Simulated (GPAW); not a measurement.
## Optical response of GaN

Aim: the dielectric function of GaN, and the optical constants that follow from it.

Main program and level: GPAW 26.7.0; DFT, PBE, plane-wave PAW (GPAW data sets), scalar-relativistic, RPA, optical limit.

## Step 1: Set-up

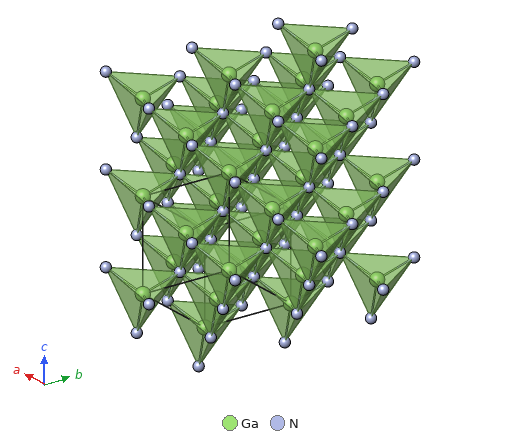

The starting structure, seen from a free direction (gallium green, nitrogen light blue). 1×2×2 cells are drawn. This picture shows the conventional cell, with its axes. Some periodic images of atoms are drawn too.

Coordinates:

```xyz
2
Lattice="0.0000 2.2535 2.2535 2.2535 0.0000 2.2535 2.2535 2.2535 0.0000" Properties=species:S:1:pos:R:3 pbc="T T T"
Ga    0.0000    0.0000    0.0000
N     1.1268    1.1268    1.1268
```

## Step 2: Dielectric function, RPA

Local fields let the induced charge screen the field inside the cell, which as a rule lowers ε, most along directions where the density is uneven.

Input file df.py:

```python
from gpaw.response.df import DielectricFunction

df = DielectricFunction('full.gpw', frequencies={'type': 'nonlinear', 'domega0': 0.03, 'omega2': 8},
                        ecut=50,
                        eta=0.15,
                        nbands=18,
                        txt='df.txt')
for direction in ['x', 'z']:
    df.get_dielectric_function(xc='RPA', direction=direction, filename=f'df_{direction}.csv')
```

Started as:

```bash
OMP_NUM_THREADS=1 python df.py
```

Numbers of over 12 decimals in the logs are rounded to 6 here.

What it wrote:

```text
Using integrator: PointIntegrator
NonLinearFrequencyDescriptor(from 0.000 to 49.084 eV, 463 points)
Nonperiodic BCs:  [False False False]
Using integrator: PointIntegrator
NonLinearFrequencyDescriptor(from 0.000 to 49.084 eV, 463 points)
Nonperiodic BCs:  [False False False]

Calculating chi0 body with:
    Ground state adapter containing:
    Number of spins: 1
    Number of kpoints: 2197
    Number of irreducible kpoints: 84
    Number of completely occupied states: 4
    Number of partially occupied states: 4

    Linear response parametrization:
    q_c: [0.0, 0.0, 0.0]
    Number of frequency points: 463
    Planewave cutoff: 50.0
    Number of bands: 18
    Number of planewaves: 15
    Broadening (eta): 0.15

Integrating chi0 body.

Symmetries of q_c:
    Direct symmetries (Uq -> q): 24
    Indirect symmetries (TUq -> q): 24
In total 48 allowed symmetries.

84 groups of equivalent kpoints. 96.176604% reduction.

Integral kind: spectral function

Calculating chi0 optical extensions with:
    Ground state adapter containing:
    Number of spins: 1
    Number of kpoints: 2197
    Number of irreducible kpoints: 84
    Number of completely occupied states: 4
    Number of partially occupied states: 4

    Linear response parametrization:
    Number of frequency points: 463
    Planewave cutoff: 50.0
    Number of bands: 18
    Number of planewaves: 15
    Broadening (eta): 0.15
Integrating chi0 head and wings.

Symmetries of q_c:
    Direct symmetries (Uq -> q): 24
    Indirect symmetries (TUq -> q): 24
In total 48 allowed symmetries.

84 groups of equivalent kpoints. 96.176604% reduction.

Integral kind: spectral function wings
```

Elapsed: 2.9 s, on 1 thread of Arm Neoverse V2, shared host; peak memory 0.22 GiB.

Numbers from this step:

| Item | Value |
| --- | --- |
| electronic dielectric constant ε∞, mean over x, y and z (by symmetry where fewer were run) | 5.821 |
| main peak of Im epsilon, first axis | 7.172 eV |

The Im ε, E ∥ x or z has structure finer than the step of the table below, so its rows give means over 1 eV, whole bins alone (the curve runs from 0 to 14.0 eV). Peaks (eV: height): 3.6: 2.70, 6.1: 7.28, 7.2: 7.88, 9.6: 5.56, 11.9: 5.25.

Values under the direct gap are tails of Lorentzian lines. The Im ε, E ∥ x or z by photon energy; means over each step:

```csv
photon energy (eV),"Im ε, E ∥ x or z"
1,0.116
2,0.937
3,1.60
4,2.21
5,3.32
6,5.75
7,7.30
8,5.21
9,4.51
10,4.89
11,4.14
12,4.97
13,3.18
```

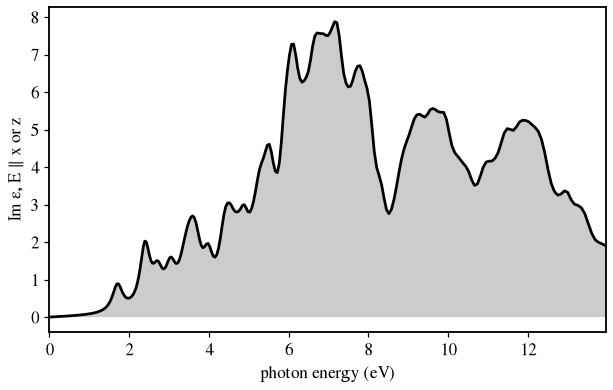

Im ε, E ∥ x or z against photon energy.

Table of Re ε, E ∥ x or z by photon energy:

```csv
photon energy (eV),"Re ε, E ∥ x or z"
0,5.82
1,6.06
2,6.48
3,6.44
4,6.05
5,6.75
6,7.25
7,3.42
8,-0.146
9,2.61
10,-0.0976
11,0.868
12,-0.692
13,-1.77
```

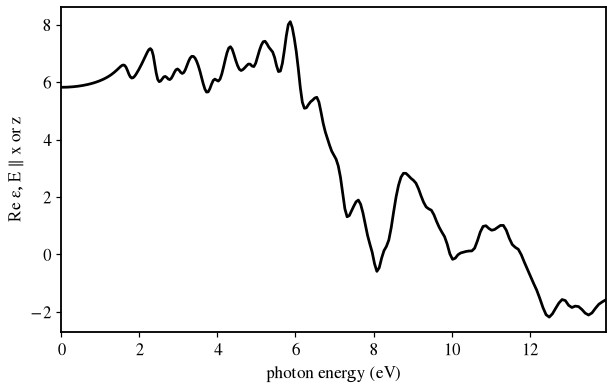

Re ε, E ∥ x or z, plotted against photon energy.

The Im ε, E ∥ x or z has structure finer than the step of the table below, so its rows give means over 1 eV, whole bins alone (the curve runs from 0 to 14.0 eV). Peaks (eV: height): without local fields 3.6: 2.57, 7.2: 8.46, 9.2: 7.22, 11.4: 6.21; with local fields 3.6: 2.70, 6.1: 7.28, 7.2: 7.88, 9.6: 5.56, 11.9: 5.25.

Values under the direct gap are tails of Lorentzian lines. Table of Im ε, E ∥ x or z by photon energy; means over each step:

```csv
photon energy (eV),without local fields,with local fields
1,0.113,0.116
2,0.909,0.937
3,1.54,1.60
4,2.11,2.21
5,3.18,3.32
6,5.76,5.75
7,7.75,7.30
8,5.72,5.21
9,5.94,4.51
10,6.11,4.89
11,5.27,4.14
12,4.94,4.97
13,2.68,3.18
```

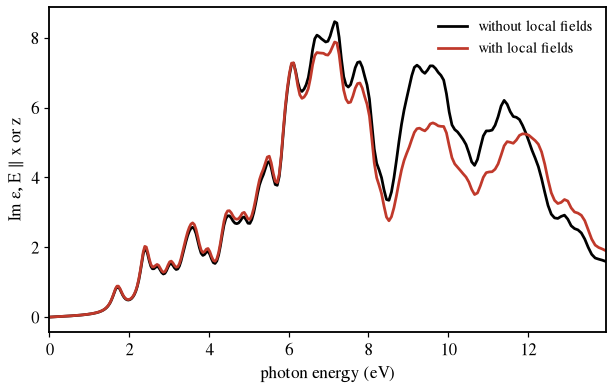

Im ε, E ∥ x or z, plotted against photon energy.

The reflectivity at normal incidence, E ∥ x or z has structure finer than the step of the table below, so its rows give means over 1 eV, whole bins alone (the curve runs from 0 to 14.0 eV). Peaks (eV: height): 7.3: 33.7, 8.0: 34.4, 10.0: 31.7, 12.5: 43.7, 13.6: 48.2.

The reflectivity at normal incidence, E ∥ x or z by photon energy; means over each step:

```csv
photon energy (eV),"reflectivity at normal incidence, E ∥ x or z (%)"
1,18.0
2,19.6
3,19.7
4,20.4
5,23.1
6,27.7
7,31.4
8,29.2
9,22.5
10,29.2
11,24.6
12,35.3
13,42.0
```

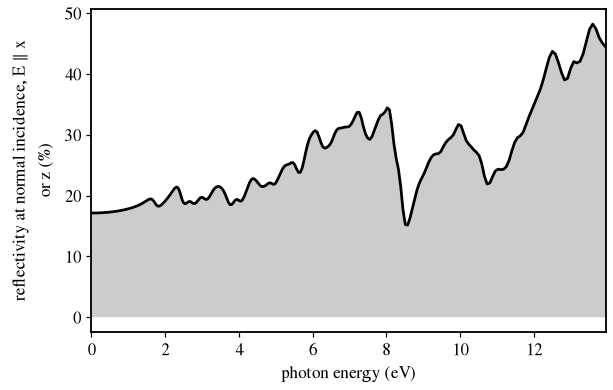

Reflectivity at normal incidence, E ∥ x or z, plotted against photon energy.

Table of refractive index n and extinction k by photon energy:

```csv
photon energy (eV),n,k
0,2.41,0
1,2.46,0.0177
2,2.55,0.0997
3,2.55,0.302
4,2.49,0.386
5,2.65,0.529
6,2.93,1.16
7,2.42,1.56
8,1.70,1.74
9,2.01,1.20
10,1.57,1.60
11,1.60,1.30
12,1.51,1.73
13,0.999,1.66
```

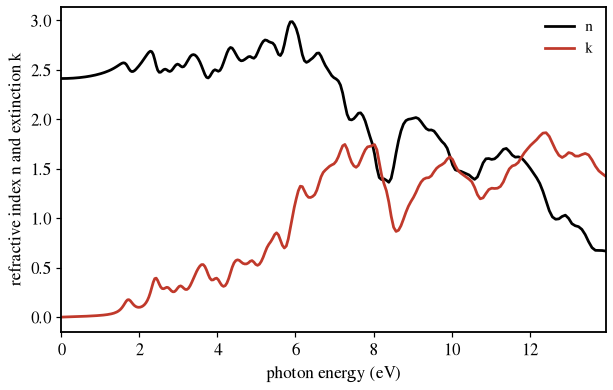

Refractive index n and extinction k against photon energy.

From ε follow the optical constants at some laser and lamp lines:

```csv
wavelength (nm),n,k,R (%),1/α
1550,2.44,0.012,17.5,10 µm
1064,2.48,0.025,18.1,3.4 µm
633,2.53,0.100,18.8,502 nm
532,2.68,0.317,21.4,134 nm
450,2.49,0.292,18.8,122 nm
405,2.54,0.315,19.5,102 nm
365,2.65,0.400,21.4,73 nm
```

Below the direct gap, k and the depth come from the tails of the Lorentzian lines, not from transitions.

Rows near the edge hang on the gap, which this functional as a rule makes too small, and phonon-assisted absorption is left out.

## Step 3: Results

| Item | Value |
| --- | --- |
| electronic dielectric constant ε∞, mean over x, y and z (by symmetry where fewer were run) (RPA) | 5.82 |
| main peak of Im epsilon, first axis | 7.17 eV |

**Reading.** At this level (PBE, RPA) GaN has ε∞ = 5.82 and n = 2.44 at 1550 nm, and Im ε peaks at 7.2 eV. Local fields change the static value along x from 6.02 to 5.82 (-3 %). Distinct maxima of Im ε, read by a parabola through the highest points, lie at 6.10 eV (7.3), 7.17 eV (7.9), 7.76 eV (6.7) and 9.62 eV (5.6). Excitons and phonon-assisted transitions are missing; PBE gaps are as a rule too small, which pulls the onset down and ε∞ up. The sum runs over mesh points, so small or evenly spaced maxima can still be ripples of the mesh.

[Machine, clock and banner lines and Python warnings are left out of the logs.]

[Logs are printed without paths, hosts, clocks, repeated set-up lines and the standing remarks that a program may print on its own settings, such as how far it seeks lower states.]

[Hosts, paths, dates, database ids (printed as entryN), source tags and the programs' standing remarks are cut or masked in the printed files.]
